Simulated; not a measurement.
# Trilayer ZrBr: surface electronic structure, part 3 of 4

How far below the vacuum do the levels of trilayer ZrBr lie, and where along the normal do they sit?

DFT, PBEsol, plane-wave PAW, default files, scalar-relativistic (the session's first sound run).

So far, work function, upper face (eV): step 3 (relaxation) 4.05.

## (4) Bands by layer (continued)

Regions along c: top from 30.0 to 37.1 Å, middle from 17.5 to 23.8 Å.

States with weight above 0.08 nearest the zero at K of the zone, within the window kept, -7.0 to 2.6 eV (levels that the program groups as degenerate share a row):

```
E (eV)  weight, total  weight, top  weight, middle
 -1.40           1.00         0.14            0.45
 -0.74           2.00         0.24            0.92
 -0.72           2.00         0.50            0.01
 -0.69           2.00         0.26            1.01
  0.66           1.00         0.04            0.43
  0.75           1.00         0.07            0.28
  0.90           1.00         0.43            0.05
  0.91           1.00         0.40            0.08
  1.02           1.00         0.03            0.56
  1.03           1.00         0.04            0.34
```

States with weight above 0.08 nearest the zero at Γ of the zone, within the window kept, -7.0 to 2.6 eV (levels that the program groups as degenerate share a row):

```
E (eV)  weight, total  weight, top  weight, middle
 -1.37           1.00         0.05            0.48
  0.67           1.00         0.19            0.24
  0.67           1.00         0.25            0.00
  0.69           1.00         0.06            0.72
  0.71           2.00         0.14            1.36
  0.71           2.00         0.50            0.00
  0.72           2.00         0.35            0.60
  1.08           2.00         0.27            0.86
  1.10           2.00         0.50            0.00
  1.12           2.00         0.24            0.92
```

The largest force component on a free atom is 0.091 eV/Å. The relaxation held a dispersion term that this run leaves out, so the two needn't agree; the term doesn't enter the levels. At the Fermi level the DOS is 7.19 states/eV a cell, and on the broadened curves Zr 4d holds 88 % of the total there.

## (5) With spin–orbit coupling

This step: DFT, PBEsol, plane-wave PAW, default files, with spin-orbit coupling.

Spin–orbit coupling splits and shifts levels of heavy atoms, so the bands are solved again with spinors.

Input file input.yaml:

```yaml
crystal:
  lattice:
    - [3.3538514489, 0.0, 0.0]
    - [-1.6769257244, 2.9045205553, 0.0]
    - [0.0, 0.0, 41.319028207]
  atoms:
    - { symbol: Br, position: [0.3333333333, 0.6666666667, 0.8018483594] }
    - { symbol: Zr, position: [0.6666666667, 0.3333333333, 0.7553429471] }
    - { symbol: Zr, position: [0.3333333333, 0.6666666667, 0.6959278141] }
    - { symbol: Br, position: [0.6666666667, 0.3333333333, 0.6496392191] }
    - { symbol: Br, position: [0.3333333333, 0.6666666667, 0.5759547866] }
    - { symbol: Zr, position: [0.6666666667, 0.3333333333, 0.5296743472] }
    - { symbol: Zr, position: [0.3333333333, 0.6666666667, 0.4703256528] }
    - { symbol: Br, position: [0.6666666667, 0.3333333333, 0.4240452134] }
    - { symbol: Br, position: [0.3333333333, 0.6666666667, 0.3503607809] }
    - { symbol: Zr, position: [0.6666666667, 0.3333333333, 0.3040721859] }
    - { symbol: Zr, position: [0.3333333333, 0.6666666667, 0.2446570529] }
    - { symbol: Br, position: [0.6666666667, 0.3333333333, 0.1981516406] }
kpoints:
  mp_grid: { grid: [12, 12, 1] }
  band_path:
    path:
      - [0.3333333333333, 0.3333333333333, 0.0]
      - [0.0, 0.0, 0.0]
      - [0.5, 0.0, 0.0]
      - [0.3333333333333, 0.3333333333333, 0.0]
    npoints: 20
scf:
  occupations: { method: fermi_dirac, width: 0.05 }
  n_extra_bands: 30
hamiltonian:
  xc: pbesol
  pseudopotentials: { kind: paw_fr }
output:
  forces: true
  write_potential: true
  volumetric_format: []
  fatbands: true
magnetization:
  noncollinear: true
  spin_orbit: true
```

Command:

```console
$ dft run input.yaml --threads 4 --pin off --max-ram 14336MiB --backend cpu --events-out ev --progress --plain --runs-dir out
```

Numbers of over 12 decimals in the logs are rounded to 6 here.

The log of the run:

```text
[...]
non-collinear run that drives no moment, with spin-orbit: no starting moment large enough to seed its density (crystal.atoms[].spin), no starting occupations that ask for one, no magnetisation constraint and no magnetic field, so the semilocal B_xc is pinned to zero
Crystal: 12 atoms, lattice volume = 402.502 Å³
Basis set: ecut = 420 eV, 7951 PW (Γ), exchange–correlation on 48×48×576 points (8 copies of the dense FFT grid, shifted against one another)
Bands: 144, of which v1, the nominal top of the filled ones, is band 114 counted from 1 (113 counted from 0)
Symmetry: 12 space group operations + 12 with time reversal
[...]
k-points: 19 of 144
Projection manifold: j_resolved (fully-relativistic pseudo-atomic orbitals)
[...]
SCF iter   1: F=—  HF=-41213.918329 eV  |F-HF|=—  |Δ(HF+E_count)|=         —  Δρ=2.72e-2  dr2=2.71e1  dr2_m=0.00e0 (ungated)  ethr=3.10e-3  |M|=0.00e0 ∫|m|=0.00e0 μB  |m|>n=0.0e0 m-floor=0.0e0 τ_xc=0.0e0  β_m=1.00  ⟨swp⟩=7.7  Hψ=7334  notcnv=0  defer=60
[...]
spin=Noncollinear: LDOS preconditioning applied to the charge; magnetization (m_x, m_y, m_z) channels mix plain (no charge-response kernel on spin).
SCF iter   2: F=—  HF=-41212.398025 eV  |F-HF|=—  |Δ(HF+E_count)|=    1.52e0  Δρ=2.78e-2  dr2=1.44e1  dr2_m=0.00e0 (ungated)  ethr=3.10e-3  |M|=0.00e0 ∫|m|=0.00e0 μB  |m|>n=0.0e0 m-floor=0.0e0 τ_xc=0.0e0  β_m=0.71  ⟨swp⟩=6.0  Hψ=3581  notcnv=0  defer=228
[...]
SCF iter  10: F=-41209.563304 eV  HF=-41209.563304 eV  |F-HF|=5.47e-8  |Δ(HF+E_count)|=   6.18e-7  Δρ=2.03e-6  dr2=1.28e-8  dr2_m=0.00e0 (ungated)  ethr=8.77e-11  |M|=0.00e0 ∫|m|=0.00e0 μB  |m|>n=0.0e0 m-floor=0.0e0 τ_xc=0.0e0  ⟨swp⟩=22.5  Hψ=12645  notcnv=0
SCF 1 converged in 10 iterations: F = -41209.563304 eV  dr2 = 1.28e-8
[...]
WARN: The input density's exchange-correlation potential varies sharply where the density is thin. Do not read a vacuum level from v_tot or v_xc, or from such a field of the output density. On a cell that repeats whose density bears no net charge and no dipole along the vacuum's axis use v_es (v_loc + v_h of the components); under efield.dipole_correction with no amplitude use v_es + v_field, which holds any external [...]
SCF converged after 10 iterations
Magnetization: |M| = 0.0000 μB,  M = (+0.0000, +0.0000, +0.0000) μB
Absolute magnetization: 0.0000 μB (∫|m|)
  site 0: m = (+0.0000, +0.0000, +0.0000) μB, |m| = 0.0000 μB  (R = 1.13 Å)
  site 1: m = (+0.0000, +0.0000, +0.0000) μB, |m| = 0.0000 μB  (R = 1.13 Å)
  site 2: m = (+0.0000, +0.0000, +0.0000) μB, |m| = 0.0000 μB  (R = 1.12 Å)
  site 3: m = (+0.0000, +0.0000, +0.0000) μB, |m| = 0.0000 μB  (R = 1.12 Å)
  site 4: m = (+0.0000, +0.0000, +0.0000) μB, |m| = 0.0000 μB  (R = 1.12 Å)
  site 5: m = (+0.0000, +0.0000, +0.0000) μB, |m| = 0.0000 μB  (R = 1.12 Å)
  site 6: m = (+0.0000, +0.0000, +0.0000) μB, |m| = 0.0000 μB  (R = 1.12 Å)
  site 7: m = (+0.0000, +0.0000, +0.0000) μB, |m| = 0.0000 μB  (R = 1.12 Å)
  site 8: m = (+0.0000, +0.0000, +0.0000) μB, |m| = 0.0000 μB  (R = 1.12 Å)
  site 9: m = (+0.0000, +0.0000, +0.0000) μB, |m| = 0.0000 μB  (R = 1.12 Å)
  site 10: m = (+0.0000, +0.0000, +0.0000) μB, |m| = 0.0000 μB  (R = 1.13 Å)
  site 11: m = (+0.0000, +0.0000, +0.0000) μB, |m| = 0.0000 μB  (R = 1.13 Å)
Free energy (F): -41209.563304 eV
[...]
Internal energy: -41209.500314 eV  (E = F + TS)
E sigma→0 (E₀):  -41209.531809 eV
Entropy (-TS):   -0.062991 eV (-5.249 meV/atom)
Fermi energy:    6.245526 eV
[...]
--- Forces (eV/Å), atoms counted from 1 ---
  atom   1  Br    -0.00000000     0.00000000     0.09305097
  atom   2  Zr     0.00000000     0.00000000     0.07018199
  atom   3  Zr    -0.00000000    -0.00000000     0.02866692
  atom   4  Br    -0.00000000    -0.00000000    -0.01293542
  atom   5  Br    -0.00000000     0.00000000     0.01866350
  atom   6  Zr     0.00000000     0.00000000    -0.00659670
  atom   7  Zr     0.00000000    -0.00000000     0.00659670
  atom   8  Br    -0.00000000    -0.00000000    -0.01866350
  atom   9  Br     0.00000000     0.00000000     0.01293542
  atom  10  Zr     0.00000000     0.00000000    -0.02866692
  atom  11  Zr    -0.00000000    -0.00000000    -0.07018199
  atom  12  Br    -0.00000000    -0.00000000    -0.09305097
  max |Σ_I F_I| component: 5.55e-17 eV/Å
--- Band table (eV; the first three rows and the last of 19) ---
  k-point 0: bands = [... 110 lower, 6.8950, 6.8950, 6.9074, 6.9074, 6.9358, 6.9358, 6.9428, 6.9428, ... 26 higher]
  k-point 1: bands = [... 110 lower, 6.7329, 6.7329, 6.7395, 6.7395, 6.7764, 6.7764, 6.7801, 6.7801, ... 26 higher]
  k-point 2: bands = [... 110 lower, 6.3347, 6.3347, 6.3506, 6.3506, 6.3775, 6.3775, 6.3829, 6.3829, ... 26 higher]
  k-point 18: bands = [... 110 lower, 5.5530, 5.5530, 5.5792, 5.5792, 6.9005, 6.9005, 6.9909, 6.9909, ... 26 higher]
```

Elapsed: 15 min, on 4 threads of Arm Neoverse V1, shared host; peak memory 5.1 GiB; 58 min of CPU time.

This step gave:

* free energy: -41209.5633 eV
* energy at zero smearing: -41209.5318 eV
* smearing term TS: 0.06299 eV
* Fermi energy: 6.246 eV
* work function, upper face: 4.04 eV
* work function, lower face: 4.04 eV

The electronic bands at the labelled points (eV, zero at the Fermi level; # counts the bands kept):

```
point    #37    #38   #43   #44   #45   #46   #47   #48
    K  -0.72  -0.72  0.66  0.66  0.74  0.74  0.87  0.87
    Γ   0.65   0.65  0.69  0.69  0.70  0.70  0.70  0.70
    M  -1.11  -1.11  0.72  0.72  0.73  0.73  0.74  0.74
    K  -0.72  -0.72  0.66  0.66  0.74  0.74  0.87  0.87
```

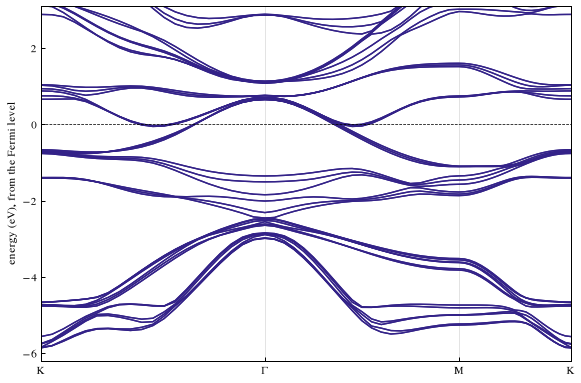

Electronic bands along the path.

The two runs compared:

```
                      quantity  this run  base run  difference
work function, upper face (eV)      4.04    4.0465    -0.00650
work function, lower face (eV)      4.04    4.0465    -0.00650
```

Of the bands kept, 12 cross the Fermi level on this path (spinor bands, one electron each).

[end of part 3 of 4]

[Logs are printed without paths, hosts, clocks, repeated set-up lines and the standing remarks that a program may print on its own settings, such as how far it seeks lower states.]

[Hosts, paths, dates, database ids (printed as entryN), source tags and the programs' standing remarks are cut or masked in the printed files.]

[Maps of the electrostatic potential energy from the program leave out the sawtooth potential of an applied field or a dipole correction, so their vacuum need not be flat; work functions include it.]
